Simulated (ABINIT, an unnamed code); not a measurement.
# CdS (Hawleyite): bands and cutoff in G0W0 with ABINIT

Wanted: a converged G0W0 gap of CdS (Hawleyite), or an estimate of the limit.

Program: ABINIT 10.8.3. Level of theory: PBE and many-body steps on it, plane waves. Results are calculated unless marked as measured.

## (1) Set-up

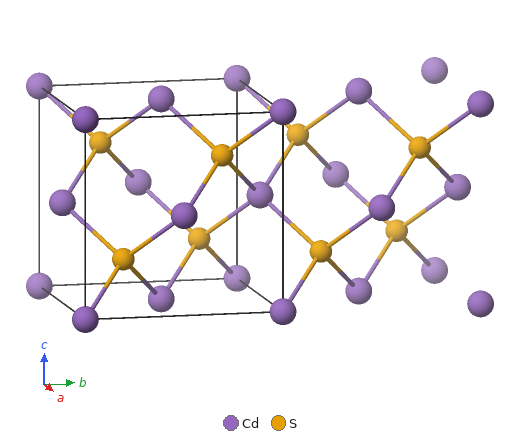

The starting structure, seen slightly off an axis (cadmium purple, sulfur orange). 1×2×1 cells are drawn. This picture shows the conventional cell, with its axes. Bonds to atoms that aren't drawn are left out. Some periodic images of atoms are drawn too.

 The runs that relaxed it are not among those shown.

## (2) Empty states on the mesh, 4×4×4 mesh, 379 bands

This step: ABINIT 10.8.3; DFT, PBE, plane waves, norm-conserving pseudopotentials.

The sums over transitions need many empty states on a uniform mesh; this step solves for them.

Contents of run.abi:

```
acell 3*1.0 Angstrom
rprim 
  -0.000000000000 2.958200000000 2.958200000000
  2.958200000000 -0.000000000000 2.958200000000
  2.958200000000 2.958200000000 -0.000000000000
ntypat 2
znucl 48 16
natom 2
typat 1 2
xred 
  0.000000000000 0.000000000000 0.000000000000
  0.250000000000 0.250000000000 0.250000000000
pp_dirpath "pseudos"
pseudos "Cd.upf, S.upf"
ecut 47
ngkpt 4 4 4
nshiftk 1
shiftk 0 0 0
kptopt 1
chksymbreak 0
iscf -2
irdden 1
istwfk *1
nband 379
nbdbuf 34
tolwfr 1e-09
nstep 60
prtvol 0
indata_prefix "in"
outdata_prefix "out"
tmpdata_prefix "tmp"
```

Launch:

```console
$ OMP_NUM_THREADS=1 mpirun -n 8 abinit run.abi > log
```

Numbers of over 12 decimals in the logs are rounded to 6 here.

Log:

```text
.Version 10.8.3 of ABINIT. v10.8.2 released Aug 2026.

 Symmetries : space group F-4 3 m (#216); Bravais cF (face-center cubic)
[... echo of the input left out ...]
== DATASET  1 ==================================================================
-   mpi_nproc: 8, omp_nthreads: 1 (-1 if OMP is not activated)

--- !DatasetInfo
iteration_state: {dtset: 1, }
dimensions: {natom: 2, nkpt: 8, mband: 379, nsppol: 1, nspinor: 1, nspden: 1, mpw: 5410, }
cutoff_energies: {ecut:  47.0, pawecutdg:  -1.0, }
[...]
7.55904    7.55904    7.55904    7.58087    7.67856    7.67867    7.69642    7.69859
   7.69865    7.69900    7.76709    7.76775    7.77114    7.78450    7.79054    7.79339
   7.81960    7.82771    7.83385
 prteigrs : prtvol=0 or 1, do not print more k-points.

== END DATASET(S) ==============================================================
================================================================================

 -outvars: echo values of variables after computation  --------
            nband         379
             nkpt           8
          spgroup         216
 [... the other variables as echoed above ...]

 Calculation completed.
```

Wall time 3.3 min (8 MPI ranks of Intel Xeon Platinum 8488C (Sapphire Rapids), shared host); peak memory 1.1 GiB; 26 min of CPU time.

This step gave:

```yaml
gap: 1.051 eV
k_of_the_valence_top: 0, 0, 0
k_of_the_conduction_bottom: 0, 0, 0
least_direct_gap: 1.051 eV
k_points_computed: 8
lowest_point_of_the_top_converged_band_above_the_valence_top: 190.5673 eV
```

On this mesh the gap is 1.051 eV.

The density comes from a self-consistent run that is not shown.

## (3) Screening, 4×4×4 mesh, 54 bands, screening to 95.2 eV

The RPA dielectric matrix is built and inverted for each q.

This step: RPA screening on PBE, plane waves, norm-conserving pseudopotentials.

run.abi: that of step 2 with these lines changed.

```diff
@@ -20,10 +20,11 @@
 chksymbreak 0
-iscf -2
-irdden 1
 istwfk *1
-nband 379
-nbdbuf 34
-tolwfr 1e-09
-nstep 60
-prtvol 0
+occopt 1
+irdwfk 1
+optdriver 3
+nband 54
+ecuteps 3.5
+inclvkb 2
+awtr 1
+symchi 1
 indata_prefix "in"
```

Log:

```text
.Version 10.8.3 of ABINIT. v10.8.2 released Aug 2026.

 Symmetries : space group F-4 3 m (#216); Bravais cF (face-center cubic)
[... echo of the input left out ...]
== DATASET  1 ==================================================================
-   mpi_nproc: 8, omp_nthreads: 1 (-1 if OMP is not activated)

--- !DatasetInfo
iteration_state: {dtset: 1, }
dimensions: {natom: 2, nkpt: 8, mband: 54, nsppol: 1, nspinor: 1, nspden: 1, mpw: 5410, }
cutoff_energies: {ecut:  47.0, pawecutdg:  -1.0, }
electrons: {nelect:   2.60000000E+01, charge:   0.00000000E+00, occopt:   1.00000000E+00, tsmear:   1.00000000E-02, }

 SCREENING: Calculation of the susceptibility and dielectric matrices

 Based on a program developped by R.W. Godby, V. Olevano, G. Onida, and L. Reining.
 Incorporated in ABINIT by V. Olevano, G.-M. Rignanese, and M. Torrent.
.Using double precision arithmetic ; gwpc =  8

[... cell and pseudopotentials left out ...]
--------------------------------------------------------------------------------

 ==== K-mesh for the wavefunctions ====
 Number of points in the irreducible wedge :     8
[... list of points left out ...]
 Together with 24 symmetry operations and time-reversal symmetry
 yields    64 points in the full Brillouin Zone.

 ==== Q-mesh for the screening function ====
 Number of points in the irreducible wedge :     8
[... list of points left out ...]
 Together with 24 symmetry operations and time-reversal symmetry
 yields    64 points in the full Brillouin Zone.

 setmesh: FFT mesh size selected  =    32x   32x   32
          total number of points  =        32768

 vcoul_init : cutoff-mode = AUXILIARY_FUNCTION
 q-points for optical limit:   1
     1)      0.000010    0.000020    0.000030

- screening: taking advantage of time-reversal symmetry
- Maximum band index for partially occupied states nbvw = 13
- Remaining bands to be divided among processors   nbcw = 41
- Number of bands treated by each node ~5

 Number of electrons calculated from density =   26.0000; Expected =   26.0000
 average of density, n =  0.074416
 r_s =    1.4749
 omega_plasma =   26.3140 [eV]

 calculating chi0 at frequencies [eV] :
  1    0.000000E+00    0.000000E+00
  2    0.000000E+00    2.631405E+01

--------------------------------------------------------------------------------
  q-point number  1        q = ( 0.000000, 0.000000, 0.000000) [r.l.u.]
--------------------------------------------------------------------------------
[... chi0 elements left out ...]
 For q-point:  0.000010 0.000020 0.000030
  dielectric constant =  12.1159
  dielectric constant without local fields =  12.8233

  Average fulfillment of the sum rule on Im[epsilon] for q-point    1 :     39.70  [%]
[... wings left out ...]
  q-point number  2        q = ( 0.250000, 0.000000, 0.000000) [r.l.u.]
--------------------------------------------------------------------------------
[... chi0 elements left out ...]
  Average fulfillment of the sum rule on Im[epsilon] for q-point    2 :     54.53  [%]

 [... 6 further q-points ...]
```

Elapsed: 9.7 s, on 8 MPI ranks; peak memory 1.5 GiB.

Numbers from this step:

| Quantity | Value |
| --- | --- |
| ε∞ with local fields, on this mesh, along the program's q direction | 12.12 |
| the same without local fields | 12.82 |
| plasma frequency | 26.31 eV |
| plane waves in the screening matrix | 113 |

Local fields lower ε∞ by 6 %. On a Γ-centred mesh this coarse the value itself is usually too large, while a short band sum pulls it down.

## (4) 54 bands, 95.2 eV

The self-energy is evaluated for the states that the input lists, and the levels follow from it, in one-shot runs by the linearised quasiparticle equation.

This step: G0W0 on PBE, plane waves, norm-conserving pseudopotentials.

run.abi: that of step 3 with these lines changed.

```diff
@@ -23,8 +23,15 @@
 irdwfk 1
-optdriver 3
+optdriver 4
 nband 54
+gwcalctyp 0
+ecutsigx 47
+symsigma 1
+nkptgw 1
+kptgw 
+  0.0000000000 0.0000000000 0.0000000000
+bdgw 
+  11 17
 ecuteps 3.5
-inclvkb 2
-awtr 1
-symchi 1
+irdscr 1
+ppmodel 1
 indata_prefix "in"
```

Log:

```text
.Version 10.8.3 of ABINIT. v10.8.2 released Aug 2026.

 Symmetries : space group F-4 3 m (#216); Bravais cF (face-center cubic)
[... echo of the input left out ...]
== DATASET  1 ==================================================================
-   mpi_nproc: 8, omp_nthreads: 1 (-1 if OMP is not activated)

--- !DatasetInfo
iteration_state: {dtset: 1, }
dimensions: {natom: 2, nkpt: 8, mband: 54, nsppol: 1, nspinor: 1, nspden: 1, mpw: 5410, }
cutoff_energies: {ecut:  47.0, pawecutdg:  -1.0, }
electrons: {nelect:   2.60000000E+01, charge:   0.00000000E+00, occopt:   1.00000000E+00, tsmear:   1.00000000E-02, }

 SIGMA: Calculation of the GW corrections

 Based on a program developped by R.W. Godby, V. Olevano, G. Onida, and L. Reining.
 Incorporated in ABINIT by V. Olevano, G.-M. Rignanese, and M. Torrent.
.Using double precision arithmetic ; gwpc =  8

[... cell and pseudopotentials left out ...]
--------------------------------------------------------------------------------

 ==== K-mesh for the wavefunctions ====
 Number of points in the irreducible wedge :     8
[... list of points left out ...]
 Together with 24 symmetry operations and time-reversal symmetry
 yields    64 points in the full Brillouin Zone.

 ==== Q-mesh for screening function ====
 Number of points in the irreducible wedge :     8
[... list of points left out ...]
 Together with 24 symmetry operations and time-reversal symmetry
 yields    64 points in the full Brillouin Zone.

 vcoul_init : cutoff-mode = AUXILIARY_FUNCTION
 q-points for optical limit:   1
     1)      0.000010    0.000020    0.000030
 setmesh: FFT mesh size selected  =    50x   50x   50
          total number of points  =       125000

 Number of electrons calculated from density =   26.0000; Expected =   26.0000
 average of density, n =  0.074416
 r_s =    1.4749
 omega_plasma =   26.3140 [eV]

 === KS Band Gaps ===
  >>>> For spin  1
   Minimum direct gap =   1.0517 [eV], located at k-point      :   0.0000  0.0000  0.0000
   Fundamental gap    =   1.0517 [eV], Top of valence bands at :   0.0000  0.0000  0.0000
                                       Bottom of conduction at :   0.0000  0.0000  0.0000
 SIGMA fundamental parameters:
 PLASMON POLE MODEL  1
 number of plane-waves for SigmaX                 5329
 number of plane-waves for SigmaC and W            113
 number of plane-waves for wavefunctions          5329
 number of bands                                    54
 number of independent spin polarizations            1
 number of spinorial components                      1
 number of k-points in IBZ                           8
 number of q-points in IBZ                           8
 number of symmetry operations                      24
 number of k-points in BZ                           64
 number of q-points in BZ                           64
 number of frequencies for dSigma/dE                 9
 frequency step for dSigma/dE [eV]                0.25
 number of omega for Sigma on real axis              0
 max omega for Sigma on real axis  [eV]           0.00
 zcut for avoiding poles [eV]                     0.10

 EPSILON^-1 parameters (SCR file):
 dimension of the eps^-1 matrix on file            113
 dimension of the eps^-1 matrix used               113
 number of plane-waves for wavefunctions          5329
 number of bands                                    54
 number of q-points in IBZ                           8
 number of frequencies                               2
 number of real frequencies                          1
 number of imag frequencies                          1

 matrix elements of self-energy operator (all in [eV])

 Perturbative Calculation

--- !SelfEnergy_ee
iteration_state: {dtset: 1, }
kpoint     : [   0.000,    0.000,    0.000, ]
spin       : 1
KS_gap     :    1.052
QP_gap     :    1.913
Delta_QP_KS:    0.861
data: !SigmaeeData |
     Band     E0 <VxcDFT>   SigX SigC(E0)      Z dSigC/dE  Sig(E)    E-E0       E
       11   3.886 -15.122 -18.135   2.525   0.779  -0.284 -15.502  -0.380   3.505
       12   3.886 -15.122 -18.135   2.525   0.779  -0.284 -15.502  -0.380   3.505
       13   3.886 -15.122 -18.135   2.525   0.779  -0.284 -15.502  -0.380   3.505
       14   4.937 -10.572  -6.678  -3.301   0.811  -0.233 -10.092   0.481   5.418
       15  10.422 -10.464  -5.655  -3.921   0.808  -0.238  -9.746   0.717  11.139
       16  10.422 -10.464  -5.655  -3.921   0.808  -0.238  -9.746   0.717  11.139
       17  10.422 -10.464  -5.655  -3.921   0.808  -0.238  -9.746   0.717  11.139

== END DATASET(S) ==============================================================
================================================================================

 -outvars: echo values of variables after computation  --------
           etotal      0.0000000000E+00
            nband          54
             nkpt           8
          spgroup         216
 [... the other variables as echoed above ...]

 Calculation completed.
```

Wall time 3.5 s (8 MPI ranks); peak memory 1.1 GiB.

This step gave:

```
G0W0 gap on the points computed              : 1.913 eV
starting gap on the mesh                     : 1.051 eV
k of the valence top                         : 0, 0, 0
k of the conduction bottom                   : 0, 0, 0
Z at the valence top                         : 0.779
Z at the conduction bottom                   : 0.811
least direct G0W0 gap on the computed points : 1.913 eV
```

The gap on the mesh goes from 1.05 eV to 1.91 eV, a correction of +0.86 eV.

## (5) Screening, 4×4×4 mesh, 148 bands, screening to 176.9 eV

This step: RPA screening on PBE, plane waves, norm-conserving pseudopotentials.

run.abi: that of step 4 with these lines changed.

```diff
@@ -23,15 +23,8 @@
 irdwfk 1
-optdriver 4
-nband 54
-gwcalctyp 0
-ecutsigx 47
-symsigma 1
-nkptgw 1
-kptgw 
-  0.0000000000 0.0000000000 0.0000000000
-bdgw 
-  11 17
-ecuteps 3.5
-irdscr 1
-ppmodel 1
+optdriver 3
+nband 148
+ecuteps 6.5
+inclvkb 2
+awtr 1
+symchi 1
 indata_prefix "in"
```

Log:

```text
.Version 10.8.3 of ABINIT. v10.8.2 released Aug 2026.

 Symmetries : space group F-4 3 m (#216); Bravais cF (face-center cubic)
[... echo of the input left out ...]
== DATASET  1 ==================================================================
-   mpi_nproc: 8, omp_nthreads: 1 (-1 if OMP is not activated)

--- !DatasetInfo
iteration_state: {dtset: 1, }
dimensions: {natom: 2, nkpt: 8, mband: 148, nsppol: 1, nspinor: 1, nspden: 1, mpw: 5410, }
cutoff_energies: {ecut:  47.0, pawecutdg:  -1.0, }
electrons: {nelect:   2.60000000E+01, charge:   0.00000000E+00, occopt:   1.00000000E+00, tsmear:   1.00000000E-02, }

 SCREENING: Calculation of the susceptibility and dielectric matrices

 Based on a program developped by R.W. Godby, V. Olevano, G. Onida, and L. Reining.
 Incorporated in ABINIT by V. Olevano, G.-M. Rignanese, and M. Torrent.
.Using double precision arithmetic ; gwpc =  8

[... cell and pseudopotentials left out ...]
--------------------------------------------------------------------------------

 ==== K-mesh for the wavefunctions ====
 Number of points in the irreducible wedge :     8
[... list of points left out ...]
 Together with 24 symmetry operations and time-reversal symmetry
 yields    64 points in the full Brillouin Zone.

 ==== Q-mesh for the screening function ====
 Number of points in the irreducible wedge :     8
[... list of points left out ...]
 Together with 24 symmetry operations and time-reversal symmetry
 yields    64 points in the full Brillouin Zone.

 setmesh: FFT mesh size selected  =    36x   36x   36
          total number of points  =        46656

 vcoul_init : cutoff-mode = AUXILIARY_FUNCTION
 q-points for optical limit:   1
     1)      0.000010    0.000020    0.000030

- screening: taking advantage of time-reversal symmetry
- Maximum band index for partially occupied states nbvw = 13
- Remaining bands to be divided among processors   nbcw = 135
- Number of bands treated by each node ~16

 Number of electrons calculated from density =   26.0000; Expected =   26.0000
 average of density, n =  0.074416
 r_s =    1.4749
 omega_plasma =   26.3140 [eV]

 calculating chi0 at frequencies [eV] :
  1    0.000000E+00    0.000000E+00
  2    0.000000E+00    2.631405E+01

--------------------------------------------------------------------------------
  q-point number  1        q = ( 0.000000, 0.000000, 0.000000) [r.l.u.]
--------------------------------------------------------------------------------
[... chi0 elements left out ...]
 For q-point:  0.000010 0.000020 0.000030
  dielectric constant =  12.1274
  dielectric constant without local fields =  12.8600

  Average fulfillment of the sum rule on Im[epsilon] for q-point    1 :     72.18  [%]
[... wings left out ...]
  q-point number  2        q = ( 0.250000, 0.000000, 0.000000) [r.l.u.]
--------------------------------------------------------------------------------
[... chi0 elements left out ...]
  Average fulfillment of the sum rule on Im[epsilon] for q-point    2 :     82.25  [%]

 [... 6 further q-points ...]
```

Run time: 42 s. Hardware: 8 MPI ranks; peak memory 2.4 GiB.

This step gave:

| Item | Value |
| --- | --- |
| ε∞ with local fields, on this mesh, along the program's q direction | 12.13 |
| the same without local fields | 12.86 |
| plasma frequency | 26.31 eV |
| plane waves in the screening matrix | 283 |

[end of part 1 of 2]

[Paths, hosts, dates, memory and timing lines, banners, echoed tables and standing remarks are left out of the program output.]

[Logs are printed without paths, hosts, clocks, repeated set-up lines and the standing remarks that a program may print on its own settings, such as how far it seeks lower states.]

[Runs of the session that timed out or met a known fault of the program may be left out.]

[Hosts, paths, dates, database ids (printed as entryN), source tags and the programs' standing remarks are cut or masked in the printed files.]

[G0W0 gaps are taken among the corrected bands and points alone; a level outside them can change the order at an edge.]

[Where the unnamed code stands beside ABINIT at settings called matched, ABINIT's density can come from a denser mesh and the files from another edition; pairs whose starting gaps differed by over 0.03 eV were left out, so agreement reads better than it is.]
